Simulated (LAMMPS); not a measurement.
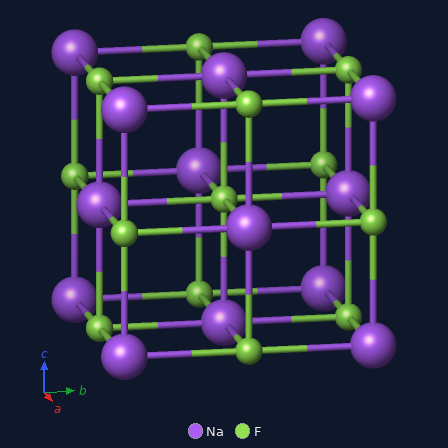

System: NaF, space group Fm-3m (No. 225). The picture shows the conventional cell.

Input file:
```
units metal
atom_style atomic
boundary p p p
atom_modify map array
read_data data.NaF
pair_style eim
pair_coeff * * Na F ffield.eim Na F
neighbor 2.0 bin
neigh_modify every 1 delay 0 check yes one 10000 page 200000
thermo_style custom step temp pe ke etotal press pxx pyy pzz pyz pxz pxy lx ly lz xy xz yz fmax
thermo_modify norm no format float %.10g
thermo 1
dump d all custom 1 dump.txt id type xsu ysu zsu fx fy fz
dump_modify d sort id format float %.9g
run 0
undump d
thermo 0
thermo_style custom step pe press vol pxx pyy pzz pyz pxz pxy fmax
thermo_modify norm no format float %.10g
change_box all x scale 0.979586108716 y scale 0.979586108716 z scale 0.979586108716 xy final $(xy*0.979586108716) xz final $(xz*0.979586108716) yz final $(yz*0.979586108716) remap units box
run 0
print "eos $(vol/atoms:%.8f) $(pe/atoms:%.9f) $(press:%.4f)"
change_box all x scale 1.007042485551 y scale 1.007042485551 z scale 1.007042485551 xy final $(xy*1.007042485551) xz final $(xz*1.007042485551) yz final $(yz*1.007042485551) remap units box
run 0
print "eos $(vol/atoms:%.8f) $(pe/atoms:%.9f) $(press:%.4f)"
change_box all x scale 1.006896769663 y scale 1.006896769663 z scale 1.006896769663 xy final $(xy*1.006896769663) xz final $(xz*1.006896769663) yz final $(yz*1.006896769663) remap units box
run 0
print "eos $(vol/atoms:%.8f) $(pe/atoms:%.9f) $(press:%.4f)"
change_box all x scale 1.006756961724 y scale 1.006756961724 z scale 1.006756961724 xy final $(xy*1.006756961724) xz final $(xz*1.006756961724) yz final $(yz*1.006756961724) remap units box
run 0
print "eos $(vol/atoms:%.8f) $(pe/atoms:%.9f) $(press:%.4f)"
change_box all x scale 1.006622709560 y scale 1.006622709560 z scale 1.006622709560 xy final $(xy*1.006622709560) xz final $(xz*1.006622709560) yz final $(yz*1.006622709560) remap units box
run 0
print "eos $(vol/atoms:%.8f) $(pe/atoms:%.9f) $(press:%.4f)"
change_box all x scale 1.006493688448 y scale 1.006493688448 z scale 1.006493688448 xy final $(xy*1.006493688448) xz final $(xz*1.006493688448) yz final $(yz*1.006493688448) remap units box
run 0
print "eos $(vol/atoms:%.8f) $(pe/atoms:%.9f) $(press:%.4f)"
change_box all x scale 1.006369598483 y scale 1.006369598483 z scale 1.006369598483 xy final $(xy*1.006369598483) xz final $(xz*1.006369598483) yz final $(yz*1.006369598483) remap units box
run 0
print "eos $(vol/atoms:%.8f) $(pe/atoms:%.9f) $(press:%.4f)"
```

Command:
```bash
lmp -in in.lammps -log none -nocite
```

Method: interatomic potential or force field; energies at scaled volumes of the given cell, shape and fractions fixed unless a setting frees them, counted from the fit's minimum, third-order Birch-Murnaghan fit (LAMMPS 22 Jul 2025 update 4).

method embedded-ion method; potentials ffield.eim.

Predict the energy against volume. The volume takes the values 11.74, 11.99, 12.24, 12.49, 12.74, 12.99, 13.24 Å³/atom.

A third-order Birch–Murnaghan fit gives V0 = 12.27 Å³/atom, B0 = 172 GPa and B′ = 5.3. The energy is 13.64 meV/atom at volume 11.74 Å³/atom and 34.87 meV/atom at 13.24 Å³/atom; the lowest computed point is at volume 12.24 Å³/atom (0.04 meV/atom), and no other minimum shows.

```csv
volume (Å³/atom),energy (meV/atom)
11.74,13.64
11.99,3.70
12.24,0.04
12.49,1.98
12.74,8.82
12.99,19.96
13.24,34.87
```

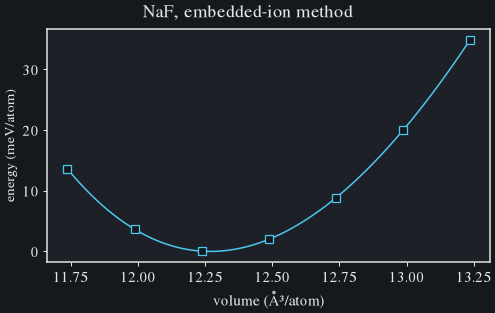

Limits of the calculation: EIM bulk moduli several times too stiff.

Cost: the LAMMPS run behind this took 0.15 s of wall time on one thread of Arm Neoverse N1. The host was shared with other jobs.
